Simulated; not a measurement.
# A point defect in BN: As on a N site, part 3 of 3

A defect calculation: As on a N site in BN, supercell of 64 sites, in the charges +1, 0, -1.

DFT PBE+D3(BJ), scalar-relativistic, plane waves, PAW. The steps go on from the part before.

## 11. More of the same log: As on a N site (a), charge -1, atoms relaxed at the host's cell

The log, continued:

```text
[... 2 lines left out ...]
--- Relaxed structure (7 steps of the walk, 6 accepted, 0 SCFs on fresh bases) ---
  F+E_penalty+E_count = -21822.04974027 eV   max|allowed force component| = 4.977e-3 eV/Å
  atoms:
    - { symbol: B, position: [0.5058032256835585, 1.0058032256835585, 0.5058032256835585] }
    - { symbol: B, position: [0.4997020599573967, 0.25000144619222187, 0.7500014461922218] }
    - { symbol: B, position: [0.7500014461922218, 0.25000144619222187, 0.4997020599573967] }
    - { symbol: B, position: [0.4997851141030346, 0.4998124729766877, 0.49978511410303467] }
    - { symbol: B, position: [0.5102110346223577, 0.758720167689246, 0.7556976237376969] }
    - { symbol: B, position: [0.4997851141030346, 0.9997851141030346, 0.9998124729766877] }
    - { symbol: B, position: [0.5102110346223576, 0.2556976237376967, 0.25872016768924594] }
    - { symbol: B, position: [0.7556976237376969, 0.758720167689246, 0.5102110346223576] }
    - { symbol: B, position: [0.7500014461922215, 0.9997020599573962, 0.7500014461922214] }
    - { symbol: B, position: [0.7515131399158509, 0.2515131399158509, 1.000377701131228] }
    - { symbol: B, position: [0.9998124729766876, 0.9997851141030346, 0.49978511410303467] }
    - { symbol: B, position: [1.000377701131228, 0.2515131399158509, 0.7515131399158509] }
    - { symbol: B, position: [0.2587201676892459, 0.2556976237376967, 0.5102110346223576] }
    - { symbol: B, position: [0.5058211049310579, 0.5035795004935274, 1.0035795004935273] }
    - { symbol: B, position: [0.5018515316558849, 0.7514662135525291, 0.2514662135525289] }
    - { symbol: B, position: [0.7515131399158509, 0.5003777011312281, 0.7515131399158509] }
    - { symbol: B, position: [0.7431888641479021, 0.7428298148104925, 0.9922089110846443] }
    - { symbol: B, position: [0.7556976237376969, 1.0102110346223578, 0.2587201676892461] }
    - { symbol: B, position: [1.0035795004935275, 0.5035795004935273, 0.5058211049310579] }
    - { symbol: B, position: [0.9922089110846443, 0.7428298148104926, 0.7431888641479021] }
    - { symbol: B, position: [1.0035795004935275, 1.005821104931058, 1.0035795004935275] }
    - { symbol: B, position: [0.9922089110846442, 0.24318886414790183, 0.24282981481049234] }
    - { symbol: B, position: [0.25146621355252896, 0.751466213552529, 0.5018515316558849] }
    - { symbol: B, position: [0.258720167689246, 1.0102110346223576, 0.7556976237376969] }
    - { symbol: B, position: [0.24282981481049232, 0.24318886414790183, 0.9922089110846439] }
    - { symbol: B, position: [0.743188864147902, 0.49220891108464404, 0.24282981481049232] }
    - { symbol: B, position: [0.978056505617036, 0.47805650561703616, 0.9780565056170362] }
    - { symbol: B, position: [0.9794038102890961, 0.7579304236416649, 0.25793042364166474] }
    - { symbol: B, position: [0.24282981481049237, 0.4922089110846441, 0.7431888641479019] }
    - { symbol: B, position: [0.25793042364166474, 0.7579304236416649, 0.9794038102890961] }
    - { symbol: B, position: [0.25146621355252907, 1.001851531655885, 0.25146621355252907] }
    - { symbol: B, position: [0.25793042364166463, 0.479403810289096, 0.25793042364166463] }
    - { symbol: As, position: [0.11202634106072876, 0.6120263410607287, 0.11202634106072867] }
    - { symbol: N, position: [0.1690815712522682, 0.9186549285449999, 0.41865492854499975] }
    - { symbol: N, position: [0.41865492854499975, 0.9186549285449999, 0.16908157125226825] }
    - { symbol: N, position: [0.16406916500722046, 0.16530383608724075, 0.16406916500722046] }
    - { symbol: N, position: [0.17682003694819606, 0.4222751018640818, 0.4313504865751205] }
    - { symbol: N, position: [0.1640691650072204, 0.6640691650072204, 0.6653038360872408] }
    - { symbol: N, position: [0.17682003694819604, 0.9313504865751207, 0.922275101864082] }
    - { symbol: N, position: [0.4313504865751205, 0.4222751018640818, 0.17682003694819604] }
    - { symbol: N, position: [0.41865492854499975, 0.6690815712522683, 0.41865492854499975] }
    - { symbol: N, position: [0.42445573206552645, 0.9244557320655266, 0.6731048821385771] }
    - { symbol: N, position: [0.6653038360872408, 0.6640691650072202, 0.1640691650072203] }
    - { symbol: N, position: [0.6731048821385771, 0.9244557320655264, 0.42445573206552656] }
    - { symbol: N, position: [0.9222751018640818, 0.9313504865751205, 0.1768200369481961] }
    - { symbol: N, position: [0.1702894304660067, 0.17059198588826194, 0.6705919858882619] }
    - { symbol: N, position: [0.15036568692821017, 0.3981995115395209, 0.8981995115395209] }
    - { symbol: N, position: [0.4244557320655265, 0.17310488213857703, 0.42445573206552656] }
    - { symbol: N, position: [0.41526876043091543, 0.41543861092956447, 0.6657275105431406] }
    - { symbol: N, position: [0.43135048657512054, 0.6768200369481961, 0.922275101864082] }
    - { symbol: N, position: [0.670591985888262, 0.17059198588826194, 0.17028943046600667] }
    - { symbol: N, position: [0.6657275105431406, 0.41543861092956447, 0.4152687604309155] }
    - { symbol: N, position: [0.6705919858882621, 0.6702894304660068, 0.6705919858882621] }
    - { symbol: N, position: [0.6657275105431407, 0.9152687604309158, 0.9154386109295647] }
    - { symbol: N, position: [0.8981995115395209, 0.39819951153952093, 0.15036568692821012] }
    - { symbol: N, position: [0.9222751018640818, 0.6768200369481963, 0.43135048657512065] }
    - { symbol: N, position: [0.9154386109295647, 0.9152687604309158, 0.6657275105431407] }
    - { symbol: N, position: [0.4152687604309154, 0.1657275105431406, 0.9154386109295645] }
    - { symbol: N, position: [0.6684002204711335, 0.16840022047113345, 0.6684002204711335] }
    - { symbol: N, position: [0.6670374409040953, 0.41626100494718143, 0.9162610049471814] }
    - { symbol: N, position: [0.9154386109295645, 0.16572751054314055, 0.41526876043091543] }
    - { symbol: N, position: [0.9162610049471815, 0.4162610049471816, 0.6670374409040953] }
    - { symbol: N, position: [0.8981995115395208, 0.6503656869282101, 0.8981995115395208] }
    - { symbol: N, position: [0.9162610049471814, 0.16703744090409528, 0.9162610049471815] }
--- Löwdin populations: 64 sites ---
  site symbol       q [e]    m [muB]
     0      B      2.6496     0.0504
     1      B      2.6193     0.0057
     2      B      2.6193     0.0057
     3      B      2.6359     0.0474
     4      B      2.6269     0.0043
     5      B      2.6359     0.0474
     6      B      2.6269     0.0043
     7      B      2.6269     0.0043
     8      B      2.6193     0.0057
     9      B      2.6257     0.0224
    10      B      2.6359     0.0474
    11      B      2.6257     0.0224
    12      B      2.6269     0.0043
    13      B      2.6877     0.1512
    14      B      2.6112     0.0027
    15      B      2.6257     0.0224
    16      B      2.6239     0.0096
    17      B      2.6269     0.0043
    18      B      2.6877     0.1512
    19      B      2.6239     0.0096
    20      B      2.6877     0.1512
    21      B      2.6239     0.0096
    22      B      2.6112     0.0027
    23      B      2.6269     0.0043
    24      B      2.6239     0.0096
    25      B      2.6239     0.0096
    26      B      2.6790     0.0779
    27      B      2.8496     0.0455
    28      B      2.6239     0.0096
    29      B      2.8496     0.0455
    30      B      2.6112     0.0027
    31      B      2.8496     0.0455
    32     As     14.7519     0.0238
    33      N      5.3379    -0.0001
    34      N      5.3379    -0.0001
    35      N      5.3447     0.0120
    36      N      5.3330    -0.0121
    37      N      5.3447     0.0120
    38      N      5.3330    -0.0121
    39      N      5.3330    -0.0121
    40      N      5.3379    -0.0001
    41      N      5.3518    -0.0039
    42      N      5.3447     0.0120
    43      N      5.3518    -0.0039
    44      N      5.3330    -0.0121
    45      N      5.3431     0.0041
    46      N      5.3336    -0.0056
    47      N      5.3518    -0.0039
    48      N      5.3367    -0.0038
    49      N      5.3330    -0.0121
    50      N      5.3431     0.0041
    51      N      5.3367    -0.0038
    52      N      5.3431     0.0041
    53      N      5.3367    -0.0038
    54      N      5.3336    -0.0056
    55      N      5.3330    -0.0121
    56      N      5.3367    -0.0038
    57      N      5.3367    -0.0038
    58      N      5.3428     0.0032
    59      N      5.3307    -0.0133
    60      N      5.3367    -0.0038
    61      N      5.3307    -0.0133
    62      N      5.3336    -0.0056
    63      N      5.3307    -0.0133
  spilling = 0.006890 (of n_electrons = 267.000000)
```

Wall time 53 s (4 threads of Arm Neoverse V1, shared host); peak memory 1 GiB.

Step by step:

| step | energy from step 1 (eV/cell) | largest force component (eV/Å) |
| --- | --- | --- |
| 1 | 0.0000 | 0.5128 |
| 2 | -0.0485 | 0.3391 |
| 3x | -0.0452 | 0.1534 |
| 4 | -0.0617 | 0.2173 |
| 5 | -0.0643 | 0.1385 |
| 6 | -0.0676 | 0.0302 |
| 7 | -0.0677 | 0.0050 |

Step 1 is the start. 1 step was tried and not accepted (marked x).

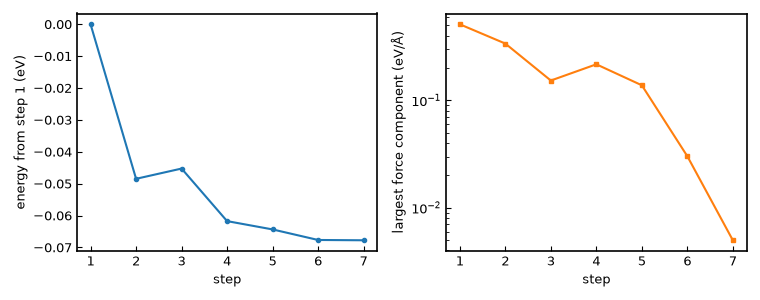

Energy and largest force along the relaxation.

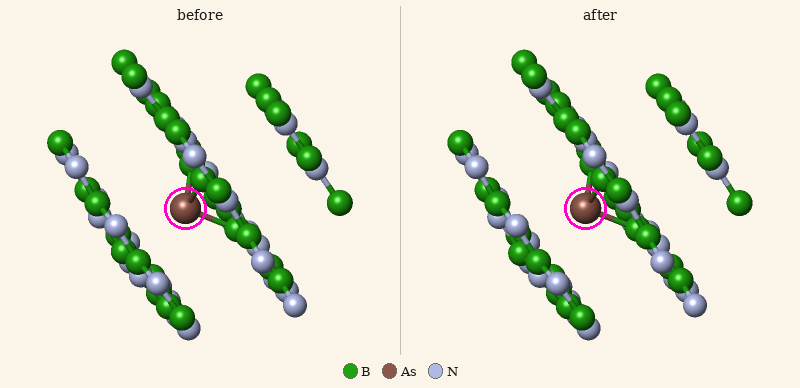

The structure before (left) and after (right), drawn at the same scale. Each atom of the cell is drawn once, at one copy chosen for all pictures, so bonds across the cell's faces may be missing.

Largest move: B27, 0.11 Å.

Total moment 1.00 μB. The largest moments inside atomic spheres (μB): no single atom.

## 12. Energies of the defect

| charge | E(defect cell) - E(host) (eV) | image and alignment correction (eV) | over the neutral state, Fermi level at the valence top (eV) | formation energy (eV) | moment over the host's (μB) | largest move (Å) | neighbours |
| --- | --- | --- | --- | --- | --- | --- | --- |
| +1 | -4471.723 | 0.741 | -0.118 | 6.41 | 1.00 | 1.16 | 3 B at 1.92 Å, 1 B at 2.36 Å |
| 0 | -4466.007 | 0.000 | 0.000 | 6.53 | 0.00 | 1.10 | 3 B at 1.92 Å, 1 B at 2.54 Å |
| -1 | -4456.893 | 0.022 | 4.280 | 10.81 | 1.00 | 1.09 | 3 B at 1.92 Å |

Atoms are taken from and returned to the elements' standard states: N -384.019 eV, As -4856.553 eV an atom at this level. Charged cells are corrected for image charges with the static dielectric tensor and aligned with the host's potential at far atoms (dft place-levels); the valence top of the host lies at 4.857 eV on the runs' scale, and no band-filling term is added.

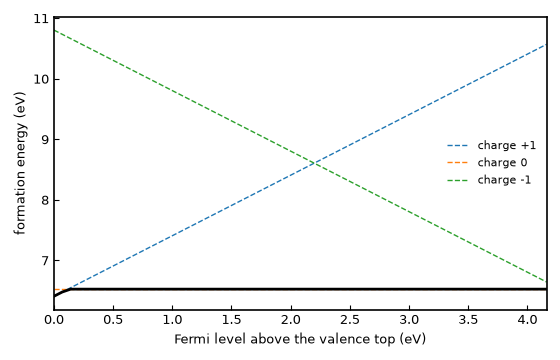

Energy of each charge state across the host's gap; the heavy line is the lowest.

## 13. Summary of results

What follows sums up all 3 parts.

| quantity | value |
| --- | --- |
| formation energy, neutral (Γ alone, not converged) | 6.53 eV |
| nearest atoms after relaxation, one image of each, neutral | 3 B at 1.92 Å, 1 B at 2.54 Å |
| level (+1/0) above the valence top | 0.12 eV |
| level (0/-1) above the valence top | 4.28 eV (outside the gap) |

**Reading.** The zone centre alone is far too coarse a mesh for this cell, so these numbers show that error and are not the defect's properties. Spin polarisation was off in the neutral run, so a moment could not show there. Among the charges computed the stable one is +1 at the valence top, changing to 0 at 0.12 eV, in a gap of 4.16 eV. Levels are placed in the host's Kohn-Sham gap, which is usually too small at this level and squeezes them. With 64 host sites the defect feels its images, so energies are good to tenths of an eV at best. A distortion of lower symmetry was not tried.
